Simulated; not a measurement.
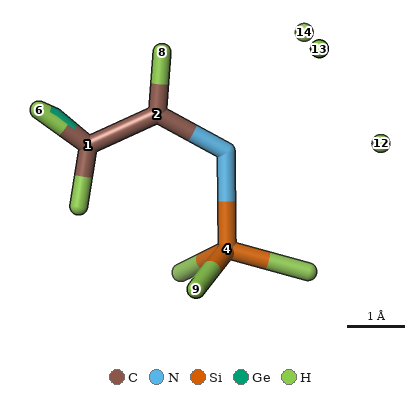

**Figure 1.** The structure as given in the input (stick view, seen on its broad side; atoms are numbered from 1 in the order of the input). Sticks mark near contacts. Bond lengths as drawn: C–C 1.33 Å, C–Ge 0.79 Å, C–H 1.08 to 1.09 Å, C–N 1.39 Å, Ge–H 0.30 Å, H–Si 1.48 to 1.49 Å and N–Si 1.74 Å.

**Single-point calculation, with input and output: C$_{2}$H$_{9}$GeNSi**

C$_{2}$H$_{9}$GeNSi, computed with RKS r2SCANh-d4/aug-cc-pVTZ.

Some settings of this run were made unusual or wrong on purpose. The geometry comes from this level: PBE0-D4/def2-TZVP.

Input:
```yaml
crystal:
  periodic: [false, false, false]
  atoms:
    - {symbol: C, position_ang: [-2.073563, -0.670006, 0.381174]}
    - {symbol: C, position_ang: [-1.202828, 0.110907, -0.260062]}
    - {symbol: N, position_ang: [0.179429, 0.128028, -0.098596]}
    - {symbol: Si, position_ang: [0.928760, -0.947270, 1.041521]}
    - {symbol: Ge, position_ang: [-2.829712, -0.586916, 0.166415]}
    - {symbol: H, position_ang: [-3.129712, -0.586916, 0.166415]}
    - {symbol: H, position_ang: [-1.774704, -1.401413, 1.124178]}
    - {symbol: H, position_ang: [-1.589077, 0.819134, -0.992297]}
    - {symbol: H, position_ang: [0.432160, -0.701500, 2.421983]}
    - {symbol: H, position_ang: [2.387336, -0.686006, 0.978159]}
    - {symbol: H, position_ang: [0.656866, -2.369628, 0.701220]}
    - {symbol: H, position_ang: [2.600353, 1.188466, -0.803664]}
    - {symbol: H, position_ang: [0.602988, 2.751261, -0.847557]}
    - {symbol: H, position_ang: [0.852309, 1.002481, -2.631433]}
basis:
  gaussian: {orbitals: aug-cc-pVTZ}
hamiltonian: {xc: {name: r2SCANh}, dispersion: d4}
scf: {lower_state_search: off}
```

Run as:
```bash
dft run in.yaml --threads 4 --pin off --events-out ev --progress --plain --max-ram 11315MiB
```

Log:
```
Functional definition: r2SCANh
  name "r2SCANh"
  cite "Bursch, Neugebauer, Ehlert & Grimme, J. Chem. Phys. 156, 134105 (2022) doi:10.1063/5.0086040"
  cite "Furness, Kaplan, Ning, Perdew & Sun, J. Phys. Chem. Lett. 11, 8208 (2020) doi:10.1021/acs.jpclett.0c02405"
  cite "Furness, Kaplan, Ning, Perdew & Sun, J. Phys. Chem. Lett. 11, 9248 (2020) doi:10.1021/acs.jpclett.0c03077"
  parent r2scan
  parameter a = 0.1
  parameter k0 = 0.174
  parameter k1 = 0.065
  parameter a1 = 4.9479
  exchange = (1 - a)*r2scan_x(k0 = k0, k1 = k1, a1 = a1) + a*exact_x
  correlation = r2scan_c
these checks for a lower state are left out or cut short: stability, starts, cluster_reference, orbital_swaps, neighbouring_geometries, increment
1963 factors; their error is unknown
mean field evaluation 1: about -67652.0534 eV, gradient 1.6e2 eV
mean field evaluation 2: about -67187.9814 eV, gradient 3.5e2 eV
mean field evaluation 4: about -67640.7525 eV, gradient 1.1e2 eV
mean field evaluation 8: about -67695.4246 eV, gradient 2.4e1 eV
mean field evaluation 16: about -67701.0216 eV, gradient 4.7e0 eV
a density is far from that of the atoms, so the factors are made again for it
2687 factors; integrals over basis functions are off by at most 1.2e-3 eV
mean field -67701.39035048 eV, -2487.9802057295 hartree, gradient 2.3e-6 eV, S^2 0.000000; 0 other end points of the search recorded, 0 dependent functions left out
reference -67701.39038747 eV, -2487.9802070888 hartree; 37, 37 occupied and 417, 417 virtual orbitals, 2687 factors
Total energy: -67701.49060991 eV, -2487.9838901957 hartree
Checks for a lower state left out: stability, starts, cluster_reference, orbital_swaps, neighbouring_geometries, increment
```

What the run reported:

- outcome: converged
- total energy: −67701.4906 eV
- mean-field energy: −67701.3904 eV
- dispersion energy: −0.1002 eV
- hardware: 4 threads of Arm Neoverse V2, 23 GiB of memory available, shared host
- wall time: 59 s (CPU time 3.8 min)
- peak memory: 2.4 GiB

The input was spoiled on purpose: two atoms are placed far too close. The run converged all the same; its numbers are those of the faulty input and shouldn't be used.
